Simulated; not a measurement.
# The band structure of WSeS

WSeS in the trigonal space group P3m1, a = 3.248 Å and c = 22.773 Å. The bands below were taken from an LDA calculation by the program (a plane-wave cutoff of 420 eV and 12 × 12 × 2 k-points). Dots are the computed points. Zero is the top of the valence band.

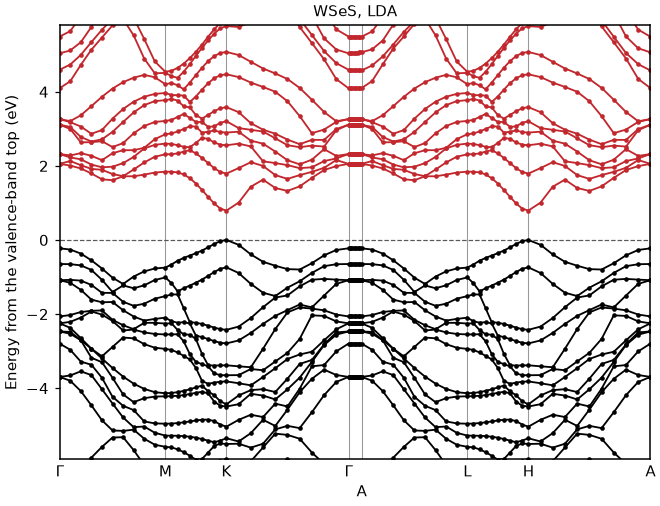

## Exercises

1. Where on the path does the valence band peak?
2. Where does the lowest empty state lie?
3. Is the gap on this path direct, and how large is it?

## Answers

1. At K and H.
2. At K and H.
3. Direct, 0.79 eV.

No spin–orbit coupling is included, which for W changes the bands noticeably.

Run time: 18 s on 4 threads of Intel Xeon 6975P-C (Granite Rapids), shared host (SCF and bands, LDA, WSeS, 6 atoms, k-mesh 12×12×2, cutoff 420 eV).
